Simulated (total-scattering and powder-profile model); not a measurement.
# Lines and peaks in the powder pattern of InS

InS, orthorhombic, space group Pnnm (No. 58), with a = 4.443 Å, b = 10.642 Å and c = 3.940 Å. The scan is simulated, not measured: kinematic lines for Cu Kα₁ and Kα₂ radiation, an instrument's peak width, crystallites of 200 nm, a background and counting noise; each point is the mean of three steps.

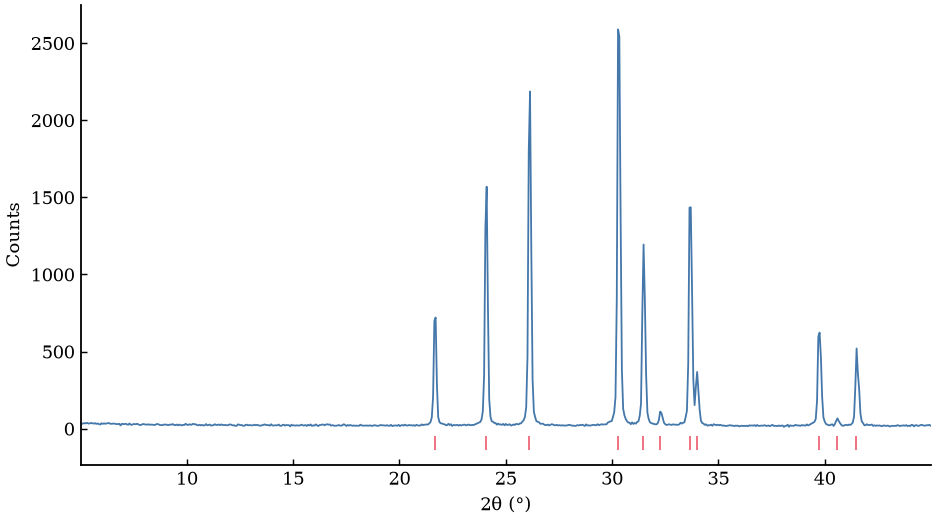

The ticks mark the lines that reach 0.4 % of the strongest; all ten that reach 3 % of the strongest form maxima of their own. The highest peak, at 30.31°, is (101) with d = 2.948 Å. Kα₂ sets a second peak of half the height beside each line, 0.11° higher for (210) at 41.5°, where a line is 0.10° wide.
